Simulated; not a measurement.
**HfS2 (P-3m1): refractive index against wavelength**

The refractive index of HfS2 (P-3m1) along x below the direct gap (1.92 eV on the mesh) is read from one computed spectrum, n = √(Re ε). x, y and z are the Cartesian axes of the input cell.

Cell: a, b, c = 3.640, 3.640, 6.056 Å (primitive vectors), 3 atoms.

Method: PBE, independent particles, k-mesh 12×12×6 with interpolation inside its cells, Gaussian parameter 0.15 eV.

Launch of the response step: `dft run input.yaml --threads 4 --pin off --max-ram 8192MiB --backend cpu --events-out ev --progress --plain --runs-dir out`. The run took 37 s, on 4 threads of Arm Neoverse V2 (shared host).

| wavelength (nm) | photon energy E (eV) | n |
| --- | --- | --- |
| 3000 | 0.413 | 3.2493 |
| 2000 | 0.620 | 3.2793 |
| 1550 | 0.800 | 3.3174 |
| 1310 | 0.946 | 3.3585 |
| 1064 | 1.165 | ? |

In the single-oscillator model n² − 1 = E₀E_d/(E₀² − E²), so 1/(n² − 1) = E₀/E_d − E²/(E₀E_d) is linear in E².

Working, on the rows shown:

| x = E² (eV²) | y = 1/(n² − 1) |
| --- | --- |
| 0.170801 | 0.104625 |
| 0.384302 | 0.102524 |
| 0.639837 | 0.0999486 |
| 0.895757 | 0.0972808 |

Means: x̄ = 0.52267, ȳ = 0.10109. Σ(x − x̄)(y − ȳ) = -0.002997, Σ(x − x̄)² = 0.2959. Slope = -0.002997 / 0.2959 = -0.01013; intercept = ȳ − slope · x̄ = 0.10639. Turned back into n, the line misses the rows shown by at most 0.00062.

Task: What does the fit predict for the withheld row, and how well does it do?

Result: At x = 1.3578 the line gives y = 0.092635, that is 3.4344. The run gave 3.4415, so the extrapolation is off by 0.0071, 4 % of the range in the table.

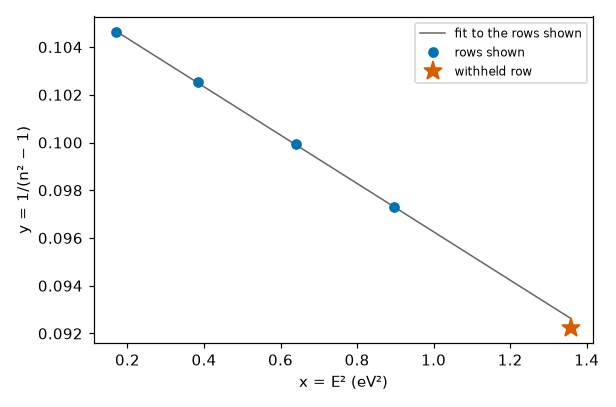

Refitted with all rows, the slope is -0.01046 and the intercept 0.10653. These give E₀ = √(intercept/−slope) = 3.19 eV and E_d = E₀/intercept = 30.0 eV; E₀ is 1.7 times the direct gap. The electronic limit at long wavelengths, without lattice vibrations, is n = √(1 + 1/intercept) = 3.223. Excitons are left out and so are local fields; PBE gaps are as a rule too small. Spin-orbit coupling is left out.
